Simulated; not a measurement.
# S_i (6-fold void) in SrAl2S4 (Cccm), charge +1, part 2 of 2

Aim: the structure, spin and electronic states of S_i (6-fold void) in SrAl2S4 (Cccm) with charge +1. The model is a cell of 56 host atoms with 1 S put in.

Plane-wave PAW DFT, PBEsol; relaxation and single points of a defect supercell at fixed charge in a uniform background.

So far: The structure; Relaxation, PBEsol.

**2. Relaxation, PBEsol (continued)**

Level of this step: plane-wave PAW DFT, PBEsol; relaxation of all atoms of a defect supercell at fixed charge in a uniform background.

The steps of the relaxation:

| step | energy less that of the first step (eV) | largest force component (eV/Å) |
| --- | --- | --- |
| 1 | 0.0000 | 1.1008 |
| 2 | -0.5800 | 0.5093 |
| 3 | -0.7949 | 0.1495 |
| 4 | -0.8794 | 0.4438 |
| 5 | -1.1048 | 0.8920 |
| 6 | -1.3096 | 1.2864 |
| 7 | -1.6614 | 0.8186 |
| 8 | -1.7598 | 1.5118 |
| 9 | -1.8909 | 0.3156 |
| 10 | -1.9230 | 0.1338 |
| 11 | -1.9324 | 0.0751 |
| 12 | -1.9315 | 0.0972 |
| 13 | -1.9368 | 0.0268 |
| 14 | -1.9375 | 0.0122 |

Relaxation step 12 was tried and not accepted.

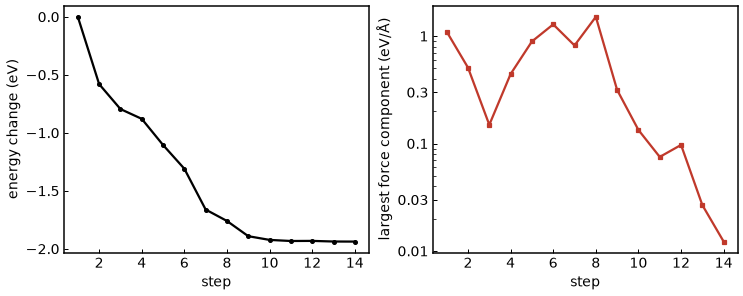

Energy and largest force along the relaxation.

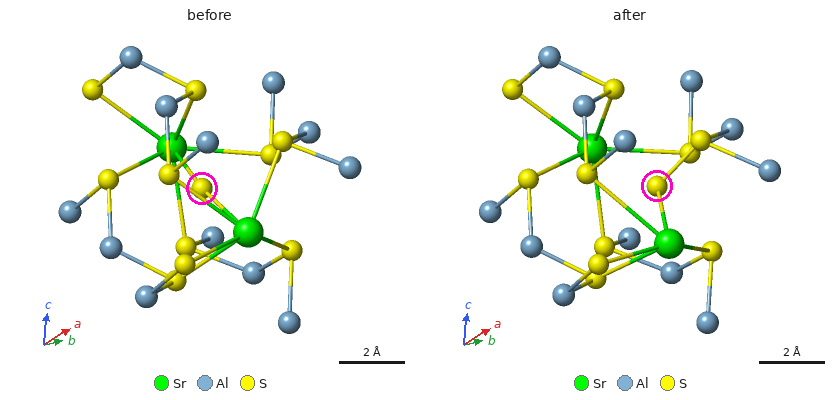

Before and after: the atoms that start within 5 Å of the centre. S57, which moves most, is ringed if it is among them.

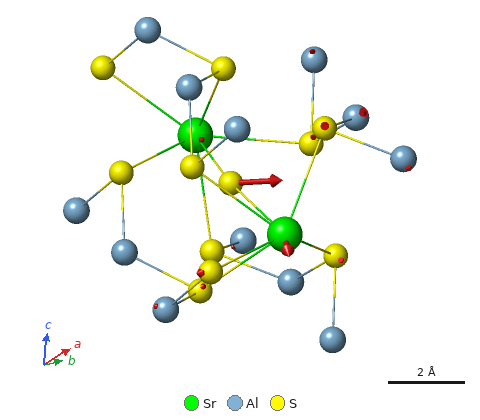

Displacements in the relaxation from the typed sites near the centre, scaled, the mean shift taken out; the longest in the cell stands for 1.28 Å.

The atoms that moved most (Å, from the sites as typed, ahead of the random displacement, the mean shift of all atoms taken out):

| atom | dx | dy | dz | length |
| --- | --- | --- | --- | --- |
| S57 | -0.905 | 0.638 | 0.641 | 1.279 |
| Sr2 | -0.622 | -0.134 | -0.155 | 0.655 |
| Al18 | 0.167 | 0.069 | 0.228 | 0.291 |
| S26 | -0.056 | -0.030 | -0.215 | 0.224 |
| S42 | 0.179 | -0.032 | 0.100 | 0.208 |
| Sr1 | 0.116 | 0.030 | -0.071 | 0.139 |
| S41 | 0.033 | -0.128 | 0.022 | 0.134 |
| Al24 | -0.013 | -0.087 | 0.099 | 0.133 |

The largest force component ends at 0.0122 eV/Å, within the tolerance of 0.02 eV/Å. The energy fell by 1.94 eV, counted from the randomly displaced start.

Neighbours of S57 at the end:

| atom | distance (Å) |
| --- | --- |
| S42 | 2.064 |
| Sr2 | 2.830 |
| S34 | 2.899 |
| S30 | 3.092 |
| Al18 | 3.305 |
| S45 | 3.376 |
| S38 | 3.457 |
| S46 | 3.459 |

Among the atoms that came to bonding distance: S42–S57 2.06 Å (from 3.21).

**3. Single point on the relaxed structure**

The relaxed structure is kept and the sampling changed to a 2×2×2 shifted mesh. This run also reports how far each state near the gap is spread, and the spin density at the nuclei.

The sampling is now a 2×2×2 shifted mesh.

qp1_M1.point/input.yaml reads:

```yaml
crystal:
  checkpoint: "../qp1_M1.relax.run"
  host: checkpoint
total_charge: 1
basis:
  ecutwfc: 420
  xc_grid: 2
hamiltonian:
  xc: pbesol
kpoints:
  mp_grid: { grid: [2, 2, 2], shift: [0.5, 0.5, 0.5] }
magnetization:
  spin_polarized: true
  initial_magnetization: 1
  spin_locking: { lock_magnetization: hard }
scf:
  occupations: { method: fermi_dirac, width: 0.01 }
  max_iter: 100
output:
  forces: true
  eigenvalues: true
  charged_corrections:
    epsilon: [5.15, 4.65, 4.64]
    static_epsilon: [9.32, 8.46, 7.92]
    defect_position: [0.110877, 0.110877, 0.889123]
  eigenstates: { localisation: true }
  populations: true
  efg: {}
checkpoint:
  read: "../qp1_M1.relax.run"
  write: "../qp1_M1.point.run"
  compress: false
  write_wavefunctions: false
  write_every: 100000
```

Started as:

```bash
dft run input.yaml --threads 4 --pin off --max-ram 7536MiB --backend cpu --events-out ev --progress --plain --runs-dir out
```

Numbers of over 12 decimals in the logs are rounded to 6 here.

The program printed:

```text
[...]
crystal.checkpoint: the structure is that of <dir>, a `relax` run, at its step 14: its result, under pbesol at a charge of 1 e; 57 atoms read, 0 with a starting moment; crystal.structure_sha256 for this input is
Sr: output.efg is read without spin–orbit coupling, which moves field gradients at and beside such atoms by some per cent and up to a factor of two; PAW files take it under magnetization.noncollinear and magnetization.spin_orbit
[...]
Crystal: 57 atoms, lattice volume = 1277.713 Å³
Basis set: ecut = 420 eV, 24919 PW (Γ), exchange–correlation on 200×162×160 points (8 copies of the dense FFT grid, shifted against one another)
Bands: 220, of which v1, the nominal top of the filled ones, is band 163 counted from 1 (162 counted from 0)
Symmetry: 1 space group operations
[...]
k-points: 4 of 8 (time reversal used)
[...]
Stability of the state it starts from, as read at its close in the collinear treatment: not read negative (Ritz values of 1 − χ₀K, real part plus size of imaginary part, from 0.99 to 1.3, by its mixing steps under no symmetry); [...]
Starting moments: Σ|m| = 1 μB on 57 of 57 sites; this step starts from the density that it was given
[...]
iter 1 solved again at ethr=6.43e-7 eV; its pass at ethr=3.10e-3 eV (dr2=2.09e-3 eV) is discarded
[...]
SCF iter   6: F=-65618.469912 eV  HF=-65618.469912 eV  |F-HF|=3.78e-8  |Δ(HF+E_count)|=   3.97e-7  Δρ=6.71e-7 (↑6.47e-7 ↓6.71e-7)  dr2=4.76e-8  dr2_m=2.66e-10  M=1.000 μB ∫|m|=1.088 μB  ethr=3.08e-11  ⟨swp⟩=8.9  Hψ=8602  notcnv=0
SCF 1 converged in 6 iterations: F = -65618.469912 eV  dr2 = 4.76e-8
[...]
SCF converged after 6 iterations
[...]
Magnetization: 1.0000 μB (163.0000 up, 162.0000 down)
Absolute magnetization: 1.0864 μB (∫|ρ↑−ρ↓|, with the PAW one-centre terms)
[...]
Per-site moments (μB) at R_I (Å): [(0.00197233, 1.225712), (-0.00203711, 1.167333), (-4.169585261895019e-5, 1.246088), [... 54 left out ...]
Free energy (F): -65618.469912 eV
[...]
Internal energy: -65618.469912 eV  (E = F + TS)
E sigma→0 (E₀):  -65618.469912 eV
Fermi energy:    5.464950 (↑ 6.296224, ↓ 5.202241) eV
[...]
--- Forces (eV/Å), atoms counted from 1 ---
  atom   1  Sr     0.00075088    -0.01089741    -0.00214377
  atom   2  Sr     0.00555413    -0.00266414    -0.01015531
  atom   3  Sr     0.00383917    -0.00549819    -0.01122705
  [... 5 atoms left out ...]
  atom   9  Al     0.02847504    -0.00547281     0.00263786
  [... 6 atoms left out ...]
  atom  16  Al     0.00002889     0.00357171     0.00068181
  [... 10 atoms left out ...]
  atom  27  S      0.01772529     0.00325814     0.00243935
  [... 2 atoms left out ...]
  atom  30  S     -0.01174083    -0.01524639     0.00241784
  [... 11 atoms left out ...]
  atom  42  S     -0.02328412     0.00177517     0.00212988
  [... 1 atom left out ...]
  atom  44  S     -0.01300874     0.00800062     0.00028664
  atom  45  S      0.02648458     0.00850583     0.00917331
  atom  46  S      0.02633180     0.00629398     0.01821566
  [... 10 atoms left out ...]
  atom  57  S     -0.00992456     0.00499453    -0.00380141
  max |Σ_I F_I| component: 3.75e-5 eV/Å
--- PAW observables at the nuclei: V_zz in 10²¹ V/m², potentials from the cell's mean, atoms counted from 1 ---
  [... 4 lines on atoms farther from the defect left out ...]
  atom   3  Sr V_zz =    +3.245611   η = 0.4967   by run symmetry: allowed
            electrostatic potential = -5506.469373 V   contact ρ = 400380.217556 e/Å³   contact ρ_s (e/Å³): all electrons -0.001425, valence -0.001396
  [... 10 lines on atoms farther from the defect left out ...]
  atom   9  Al V_zz =    -1.267360   η = 0.3860   by run symmetry: allowed
[...]
atom  16  Al V_zz =    -1.273314   η = 0.3349   by run symmetry: allowed
[...]
atom  27  S  V_zz =    -5.006871   η = 0.6835   by run symmetry: allowed
[...]
atom  30  S  V_zz =    +3.075500   η = 0.5328   by run symmetry: allowed
[...]
atom  42  S  V_zz =   +17.492721   η = 0.0623   by run symmetry: allowed
[...]
atom  44  S  V_zz =    -4.825743   η = 0.5747   by run symmetry: allowed
[...]
atom  45  S  V_zz =    -5.096733   η = 0.5503   by run symmetry: allowed
[...]
atom  46  S  V_zz =    -4.784681   η = 0.6599   by run symmetry: allowed
[...]
atom  57  S  V_zz =   -26.045530   η = 0.9307   by run symmetry: allowed
[...]
F Makov-Payne    = n/a  (the rows are of the electrons' constant alone; dft place-levels tells what screens the charge)
[...]
--- Band table (eV; the first three rows and the last of 8) ---
[...]
[... further k-points left out ...]
--- Löwdin populations: 57 sites ---
  site symbol       q [e]    m [muB]
     0     Sr      8.3231     0.0013
     1     Sr      8.3303    -0.0016
     2     Sr      8.3288    -0.0003
  [... 5 atoms left out ...]
     8     Al      2.4502    -0.0017
  [... 6 atoms left out ...]
    15     Al      2.4471    -0.0001
  [... 10 atoms left out ...]
    26      S      6.5722     0.0003
  [... 2 atoms left out ...]
    29      S      6.4841     0.1158
  [... 11 atoms left out ...]
    41      S      6.0726     0.0402
  [... 1 atom left out ...]
    43      S      6.5555     0.0010
    44      S      6.5717     0.0066
    45      S      6.5364    -0.0004
  [... 10 atoms left out ...]
    56      S      6.1209     0.5347
  spilling = 0.012332 (of n_electrons = 325.000000)
```

The job ended after 2.5 min (4 threads of Arm Neoverse V1, shared host; peak memory 5.4 GiB).

Reading the cycles: dr2 is the Hartree energy of the density residual (eV), the measure of convergence; HF is the Harris–Foulkes estimate of the energy, which meets the free energy F at convergence.

Under PBEsol at a 2×2×2 shifted mesh the largest force component on this structure is 0.04 eV/Å.

States next to the filling edge at the first k-point, on the run's own zero (eigenstates.tsv). The participation number counts the atoms that a state is spread over, of 57; bands count from 0.

| spin | band | energy (eV) | occupation | participation | largest share on | share |
| --- | --- | --- | --- | --- | --- | --- |
| down | 156 | 4.338 | 1.00 | 26.3 | S43 | 0.08 |
| down | 157 | 4.341 | 1.00 | 32.5 | S53 | 0.07 |
| down | 158 | 4.386 | 1.00 | 27.5 | S43 | 0.07 |
| down | 159 | 4.458 | 1.00 | 24.4 | S50 | 0.07 |
| down | 160 | 4.532 | 1.00 | 21.3 | S47 | 0.08 |
| down | 161 | 4.673 | 1.00 | 8.9 | S57 | 0.29 |
| down | 162 | 5.751 | 0.00 | 4.0 | S57 | 0.45 |
| down | 163 | 7.545 | 0.00 | 4.3 | S57 | 0.36 |
| down | 164 | 8.546 | 0.00 | 38.5 | Sr1 | 0.06 |
| down | 165 | 8.619 | 0.00 | 37.8 | Al24 | 0.08 |
| down | 166 | 8.712 | 0.00 | 41.5 | Al18 | 0.07 |
| up | 157 | 4.332 | 1.00 | 30.4 | S49 | 0.06 |
| up | 158 | 4.370 | 1.00 | 27.4 | S43 | 0.07 |
| up | 159 | 4.444 | 1.00 | 25.8 | S50 | 0.07 |
| up | 160 | 4.508 | 1.00 | 24.3 | S30 | 0.08 |
| up | 161 | 4.577 | 1.00 | 16.6 | S57 | 0.18 |
| up | 162 | 5.196 | 1.00 | 5.1 | S57 | 0.37 |
| up | 163 | 7.412 | 0.00 | 4.1 | S57 | 0.37 |
| up | 164 | 8.540 | 0.00 | 38.0 | Sr1 | 0.06 |
| up | 165 | 8.611 | 0.00 | 37.6 | Al24 | 0.08 |
| up | 166 | 8.702 | 0.00 | 41.7 | Al18 | 0.07 |
| up | 167 | 8.737 | 0.00 | 48.6 | Al18 | 0.04 |

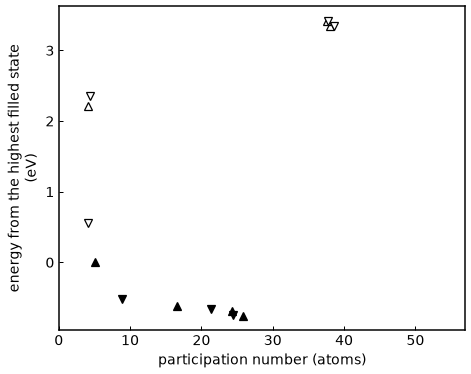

States next to the filling edge at the first k-point: energy against spread. Filled marks are occupied, open marks empty; triangles up and down are the spins.

Under PBEsol at the first k-point of a 2×2×2 shifted mesh, the highest filled state is spin up, spread over 5 of 57 atoms, and the lowest empty one, 0.55 eV above it, is spin down, spread over 4 of 57 atoms.

Valence electrons by atom (Löwdin), nearest atoms first, with the excess over far atoms of the same element, which can also hold differences between inequivalent host sites (the log counts sites from 0):

| atom | distance from the centre (Å) | electrons | excess |
| --- | --- | --- | --- |
| S57 | 1.28 | 6.121 | -0.432 |
| Sr3 | 2.87 | 8.329 | 0.010 |
| S27 | 2.93 | 6.572 | 0.019 |
| S30 | 2.99 | 6.484 | -0.069 |
| S46 | 3.03 | 6.536 | -0.017 |
| S45 | 3.09 | 6.572 | 0.019 |
| S42 | 3.14 | 6.073 | -0.481 |
| S44 | 3.21 | 6.556 | 0.002 |

The largest moments in the atoms' spheres: S57 0.28, S34 0.11, S30 0.07, S42 0.02, S52 0.01, S37 0.01 μB.

Isotropic hyperfine couplings from the contact spin densities (Fermi contact term with core polarisation, no dipolar part), the largest:

| atom | isotope | distance from the centre (Å) | contact spin density (e/Å³) | A (MHz) |
| --- | --- | --- | --- | --- |
| S34 | 33S | 3.50 | 1.13 | 57.5 |
| S30 | 33S | 2.99 | 0.421 | 21.4 |
| S57 | 33S | 1.28 | 0.361 | 18.4 |
| Al18 | 27Al | 4.03 | 0.0338 | 5.8 |
| Al22 | 27Al | 3.85 | -0.0327 | -5.6 |
| Al17 | 27Al | 5.00 | 0.0207 | 3.6 |
| Al24 | 27Al | 4.97 | 0.0195 | 3.4 |
| S53 | 33S | 6.54 | 0.0610 | 3.1 |
| Sr6 | 87Sr | 5.75 | 0.0918 | -2.6 |
| Sr2 | 87Sr | 3.60 | -0.0823 | 2.4 |

**4. One more run at this charge**

The first relaxation is repeated from another random start, with a change in its input.

qp1_M1.try0/input.yaml reads:

```yaml
crystal:
  lattice:
    - [0.0, 10.36681709, 10.41477452]
    - [5.91708563, 0.0, 10.41477452]
    - [5.91708563, 10.36681709, 0.0]
  atoms:
    - { symbol: Sr, position: [0.375, 0.875, 0.125] }
    - { symbol: Sr, position: [0.375, 0.875, 0.625] }
    - { symbol: Sr, position: [0.875, 0.375, 0.125] }
[... 5 atom lines left out ...]
    - { symbol: Al, position: [0.11860939, 0.88139061, 0.11981368] }
[... 6 atom lines left out ...]
    - { symbol: Al, position: [0.88139061, 0.11860939, 0.88018632] }
[... 10 atom lines left out ...]
    - { symbol: S, position: [0.82363615, 0.17636385, 0.09106717] }
[... 2 atom lines left out ...]
    - { symbol: S, position: [0.17636385, 0.82363615, 0.90893283] }
[... 3 atom lines left out ...]
    - { symbol: S, position: [0.34106717, 0.15893283, 0.57363615] }
[... 7 atom lines left out ...]
    - { symbol: S, position: [0.41743096, 0.91743096, 0.83256904] }
[... 1 atom line left out ...]
    - { symbol: S, position: [0.91743096, 0.41743096, 0.83256904] }
    - { symbol: S, position: [0.08256904, 0.08256904, 0.16743096] }
    - { symbol: S, position: [0.08256904, 0.08256904, 0.66743096] }
[... 10 atom lines left out ...]
    - { symbol: S, position: [0.110877, 0.110877, 0.889123] }
  host:
    repeats: [1, 1, 1]
    atoms:
      - { symbol: Sr, position: [0.375, 0.875, 0.125] }
      - { symbol: Sr, position: [0.375, 0.875, 0.625] }
      # ... 54 more atoms of the perfect host
total_charge: 1
basis:
  ecutwfc: 420
  xc_grid: 2
hamiltonian:
  xc: pbesol
kpoints:
  mp_grid: { grid: [1, 1, 1], shift: [0.25, 0.25, 0.25] }
magnetization:
  spin_polarized: true
  initial_magnetization: 1
  spin_locking: { lock_magnetization: hard }
scf:
  occupations: { method: fixed }
  max_iter: 100
output:
  forces: true
  charged_corrections:
    epsilon: [5.15, 4.65, 4.64]
    static_epsilon: [9.32, 8.46, 7.92]
    defect_position: [0.110877, 0.110877, 0.889123]
relax:
  f_tol: 0.05
  max_steps: 40
  random_displacement: { amplitude: 0.05, seed: 774 }
```

The program printed:

```text
[...]
Crystal: 57 atoms, lattice volume = 1277.713 Å³
Basis set: ecut = 420 eV, 24919 PW (Γ), exchange–correlation on 200×162×160 points (8 copies of the dense FFT grid, shifted against one another)
Bands: 220, of which v1, the nominal top of the filled ones, is band 163 counted from 1 (162 counted from 0)
Symmetry: 1 space group operations
k-points: 1
[...]
Starting moments: Σ|m| = 1 μB on 57 of 57 sites
[...]
SCF iter   1: F=—  HF=-65630.945823 eV  |F-HF|=—  |Δ(HF+E_count)|=         —  Δρ=2.15e-2 (↑1.98e-2 ↓2.15e-2)  dr2=4.25e1  dr2_m=1.54e-1  M=1.000 μB ∫|m|=1.015 μB  β_m=0.30  ethr=3.10e-3  ⟨swp⟩=8.0  Hψ=1622  notcnv=0  defer=106
[...]
SCF iter  24: F=-65616.553754 eV  HF=-65616.553754 eV  |F-HF|=1.47e-7  |Δ(HF+E_count)|=   2.26e-6  Δρ=4.32e-6 (↑4.32e-6 ↓3.96e-6)  dr2=1.55e-7  dr2_m=1.75e-7  M=1.000 μB ∫|m|=1.541 μB  ethr=1.50e-10  ⟨swp⟩=4.0  Hψ=1041  notcnv=0
[...]
SCF 1 converged in 24 iterations: F = -65616.553754 eV  dr2 = 1.55e-7
[...]
relax step   1: F+E_penalty+E_count = -65616.55375449 eV  Δ(F+E_penalty+E_count) = +0.000e0 eV  max|allowed force component| = 9.762e-1 eV/Å  Δτ_max = 0.0000 Å  (24 SCF iters, dr2 threshold 6.25e-5 eV, accepted)
[...]
relax step   2: F+E_penalty+E_count = -65617.12645133 eV  Δ(F+E_penalty+E_count) = -5.727e-1 eV  max|allowed force component| = 6.170e-1 eV/Å  Δτ_max = 0.1220 Å  (11 SCF iters, dr2 threshold 5.96e-5 eV, accepted)
[...]
atom   2  Sr     0.00351330     0.00133580     0.00081996
  atom   3  Sr     0.02734053    -0.01004074     0.00879872
  [... 12 atoms left out ...]
  atom  16  Al    -0.01165831     0.01121370     0.00422876
  [... 10 atoms left out ...]
  atom  27  S     -0.00205607    -0.01294893     0.00335129
  [... 2 atoms left out ...]
  atom  30  S     -0.01038179    -0.01008963     0.00238577
  [... 11 atoms left out ...]
  atom  42  S     -0.00503889     0.00488940     0.00059307
  [... 1 atom left out ...]
  atom  44  S     -0.02822373    -0.03162481     0.00745579
  atom  45  S     -0.01062932     0.01307789     0.00187268
  atom  46  S     -0.00733428     0.00367249    -0.00365752
  [... 10 atoms left out ...]
  atom  57  S      0.00528080     0.01056121    -0.00394578
  max |Σ_I F_I| component: 1.63e-5 eV/Å
[...]
--- Band table (eV) ---
[...]
--- Relaxed structure (13 steps of the walk, 13 accepted, 0 SCFs on fresh bases) ---
  F+E_penalty+E_count = -65618.43546301 eV   max|allowed force component| = 3.162e-2 eV/Å
  atoms:
    - { symbol: Sr, position: [0.388919, 0.866735, 0.113413] }
    - { symbol: Sr, position: [0.368047, 0.881530, 0.633012] }
    - { symbol: Sr, position: [0.824475, 0.439874, 0.162994] }
    [... 12 atoms left out ...]
    - { symbol: Al, position: [0.881416, 0.115586, 0.875912] }
    [... 10 atoms left out ...]
    - { symbol: S, position: [0.819414, 0.169520, 0.091219] }
    [... 2 atoms left out ...]
    - { symbol: S, position: [0.180861, 0.813322, 0.907261] }
    [... 11 atoms left out ...]
    - { symbol: S, position: [0.422429, 0.914903, 0.831161] }
    [... 1 atom left out ...]
    - { symbol: S, position: [0.917001, 0.419376, 0.840950] }
    - { symbol: S, position: [0.090084, 0.064032, 0.155529] }
    - { symbol: S, position: [0.081606, 0.084379, 0.666894] }
    [... 10 atoms left out ...]
    - { symbol: S, position: [0.061809, 0.152724, 0.998283] }
[key lines of the parts left out:]
SCF converged after 7 iterations
Magnetization: 1.0000 μB (163.0000 up, 162.0000 down)
Free energy (F): -65618.435463 eV
Fermi energy:    5.200681 (↑ 5.200681, ↓ 4.669770) eV
```

It took 6.5 min on 4 threads; peak memory 2.9 GiB; 26 min of CPU time.

What was changed: loose forces. The energy moves by 3.1 meV alone, so this change doesn't matter here.

From the caveats of place-levels on the PBEsol run of this state at a 2×2×2 shifted mesh, each cut to its opening words:

- charge +1 (1 μB): the far atoms show a dipole or second moment of the defect's charge, for which the correction takes or leaves out 0.067 eV: further moments aren't read, and [...]
- charge +1 (1 μB): its displacements don't fall off away from the defect: farther atoms stand 0.055 Å off the host's places

**5. Results**

```
charge                                                                 : +1
total moment                                                           : 1.00 μB, locked in the input
energy gained in the first finished relaxation of this state as set up : 1.94 eV, from the start as set up
largest displacement from the places given at the start                : 1.28 Å
neighbours of S57                                                      : S 2.06, Sr 2.83, S 2.90, S 3.09, Al 3.31, S 3.38 Å
correction by place-levels, image charge and alignment (PBEsol)        : 0.34 eV
highest filled state at the first k-point                              : spin up, spread over 5 of 57 atoms
lowest empty state at the first k-point                                : 0.55 eV above it, spin down, spread over 4 of 57 atoms
largest contact hyperfine coupling                                     : 57 MHz (33S, S34)
```

At charge +1 the cell relaxes by 1.94 eV from its start (a figure that depends in part on that start) in its first finished relaxation; after the last one (PBEsol) atoms stand up to 1.28 Å from the places given at the start; at the first k-point the highest filled state is spread over 5 of 57 atoms and the lowest empty one lies 0.55 eV above it. place-levels (PBEsol) holds charge +1 at 1 μB, and puts (+1/0) at 0.16 eV above the valence top, with a gap of 3.80 eV. The energy fell by 1.937 eV from the randomly displaced start; against the sites as typed, S57 ends farthest off, by 1.28 Å, once the mean shift is taken out. S57 ends 1.28 Å from where it was put, so the defect's name tells the start alone. Against a neutral run at the same places, place-levels reads the difference in charge as narrow (1.44 Å where it is widest against the cell, wide from 1.60 Å); the carrier so read can be that of either run. Limits: PBEsol makes the gap too small and tends to spread out bound carriers.

[Logs are printed without paths, hosts, clocks, repeated set-up lines and the standing remarks that a program may print on its own settings, such as how far it seeks lower states.]

[Hosts, paths, dates, database ids (printed as entryN), source tags and the programs' standing remarks are cut or masked in the printed files.]

[A defect's name tells the site on which it was built; relaxed atoms can leave that site.]

[For some hosts the program warned that the k-mesh of the response run may be too coarse for force constants and the static dielectric constant; such warnings are not shown here.]
